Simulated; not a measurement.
# Electron bands of CdSe

CdSe (space group F4̄3m, No. 216); a = 6.141 Å. The plot shows bands taken from an RPBE calculation by the program (a plane-wave cutoff of 420 eV and 8 × 8 × 8 k-points). Zero is the top of the valence band.

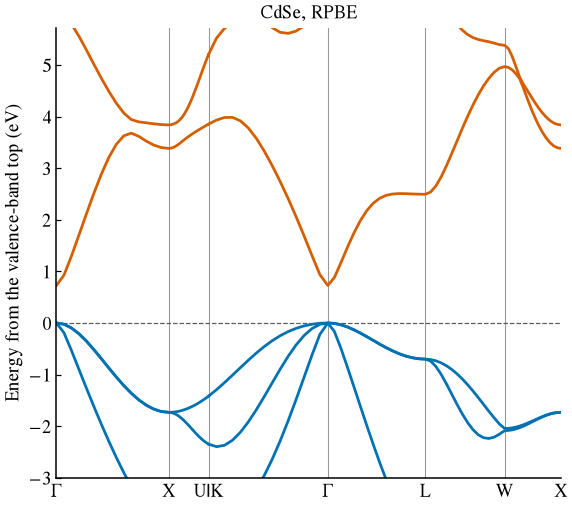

**Where on the path does the valence band peak?** At Γ.

**Where does the lowest empty state lie?** At Γ.

**Is the gap on this path direct, and how large is it?** Direct, 0.73 eV.

RPBE as a rule gives too small a gap, so the measured one is probably larger. Spin–orbit coupling isn't included.

Measured cost: 10 s on 2 threads of Intel Xeon Platinum 8259CL at 2.50GHz (Skylake/Cascade Lake), shared host (SCF, bands and DOS, RPBE, CdSe, 2 atoms, k-mesh 8×8×8, cutoff 420 eV, dense mesh 14×14×14).
